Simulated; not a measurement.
# BAs: one crystal, several gaps

BAs in the cubic space group F4̄3m, with a = 4.777 Å. Every run used the same cell, in the unnamed code. The run uses the measured cell.

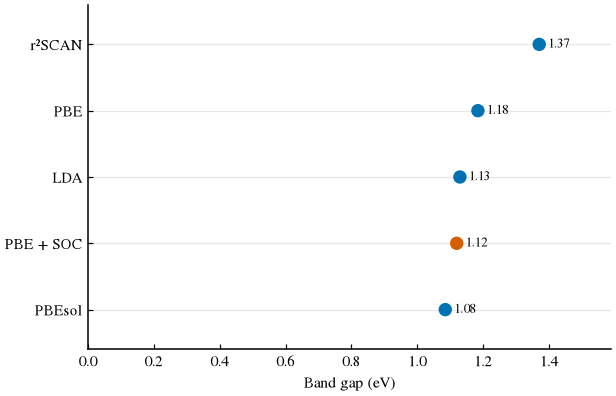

PBEsol gives the smallest gap, 1.08 eV, and r²SCAN the largest, 1.37 eV. Spin–orbit coupling (SOC) lowers the gap of PBE by 0.06 eV. All place the valence top at Γ and the conduction bottom between Γ and X.

Unless a measurement is named, the values are calculated.

Wall times in the study that this comes from, which may hold more runs than are used here (BAs, 2 atoms), all on 4 threads of Intel Xeon Platinum 8488C (Sapphire Rapids), shared host:

| program | run | level | k-mesh | cutoff | dense mesh | runs | wall time |
| --- | --- | --- | --- | --- | --- | --- | --- |
| unnamed code | SCF | LDA | 6×6×6 | 420 eV | – | 1 | 0.3 s |
| unnamed code | SCF | LDA | 10×10×10 | 420 eV | – | 2 | 0.45 to 0.55 s each |
| unnamed code | SCF, dense-mesh levels and bands, from a saved state | LDA | 10×10×10 | 420 eV | 24×24×24 | 1 | 2.2 s |
| unnamed code | SCF and states at listed k-points, from a saved state | LDA | 10×10×10 | 420 eV | – | 3 | 0.64 to 1.7 s each |
| BoltzTraP2 | BoltzTraP2 interpolation and integration | LDA | – | – | 24×24×24 | 1 | 8.7 s |
| unnamed code | SCF and states at listed k-points | LDA | 8×8×8 | 420 eV | – | 4 | 0.53 to 1.7 s each |
| unnamed code | SCF | LDA, spin-orbit | 8×8×8 | 420 eV | – | 1 | 1.2 s |
| unnamed code | relaxation of atoms and states at listed k-points | LDA | 8×8×8 | 420 eV | – | 2 | 2 to 2.2 s each |
| unnamed code | DFPT phonons | LDA | 10×10×10 | 420 eV | – | 1 | 10 s |
